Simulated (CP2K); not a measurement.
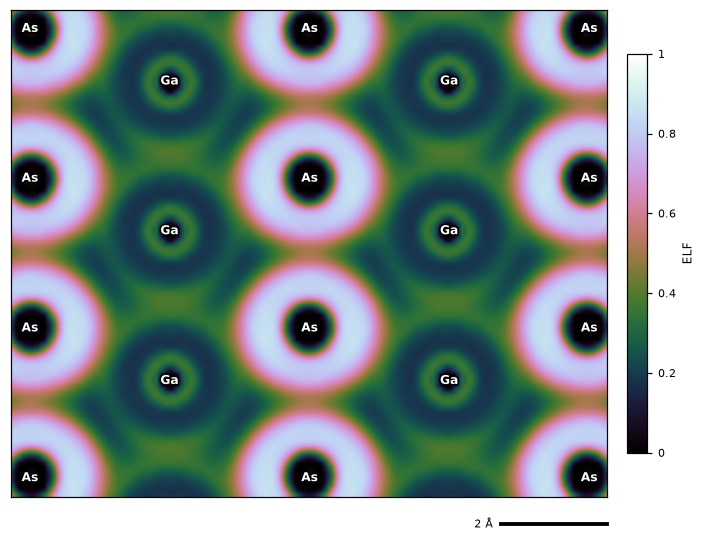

The picture shows: GaAs. ELF on the (100) plane of the conventional cell.

Space group Pmm2; a structure from a database of computed crystals, not necessarily the ambient phase.

Level of theory: Kohn-Sham DFT of a periodic cell, PBE, GTH-PBE with UZH-TZVP basis (CP2K).

In a pseudopotential calculation such maps are meaningful between the atoms, not at the nuclei.

```
CELL_PARAMETERS angstrom
2.67506 0.00000 0.00000
0.00000 5.26948 0.00000
0.00000 0.00000 2.82210
ATOMIC_POSITIONS crystal
As 0.00000 0.00000 0.00061
Ga 0.00000 0.50000 0.64939
```

What do the fields say about this system?

Answer.
- Atoms in the plane: As and Ga.
- Ga–As (2.82 Å): the ELF is about 0.50 at the midpoint.
- Ga–Ga (2.82 Å): the ELF is about 0.40 at the midpoint.

The PBE single point behind this (2 atoms in its input) needed 38 s (wall time) on one thread of Arm Neoverse V2. The command was `OMP_NUM_THREADS=1 cp2k.psmp -i gaas_scf.inp -o gaas_scf.out`. The host was shared, so the time is rough.
